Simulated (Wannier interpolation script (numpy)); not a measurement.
# AlFe₃: a map of the Berry curvature

AlFe₃ (space group Fm3̄m, No. 225), with a = 5.774 Å. The curvature comes from a PBE run with spin–orbit coupling in the unnamed code, interpolated by Wannier functions on 4 × 4 × 4 k-points. The map shows the x component of the Berry curvature of the filled states on the plane through Γ at right angles to [1 0 1], over one repeat of the reciprocal lattice. x, y and z run along the cube edges. The majority spins point along [1 1 0]; turning them round would reverse the colours.

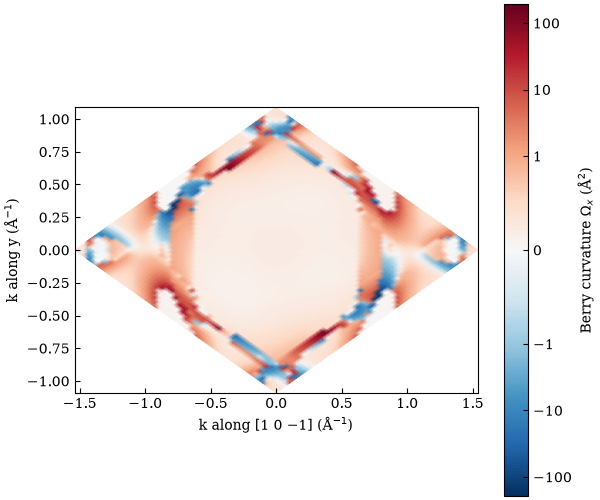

The curvature is very uneven: 1.7 % of the points hold half of its total size. Sampled on 61 × 61 points, the values run from −167 to 192 Å², and the colour scale is logarithmic away from zero. The points lie 0.031 Å⁻¹ apart; finer structure doesn't show, so thin lines can break up into dashes, and the extremes depend on the spacing. Large values arise where a filled and an empty band nearly touch. Sums over the zone, such as the Hall conductivity, therefore need dense meshes.

Unless a measurement is named, the values are calculated.

Run time: 3.6 min on 8 threads of Arm Neoverse V2, shared host (Wannier interpolation script, sums over meshes up to 64×64×64, PBE, spin-orbit, AlFe3, 4 atoms, k-mesh 4×4×4, cutoff 980 eV). The earlier runs whose files it reads are not counted.
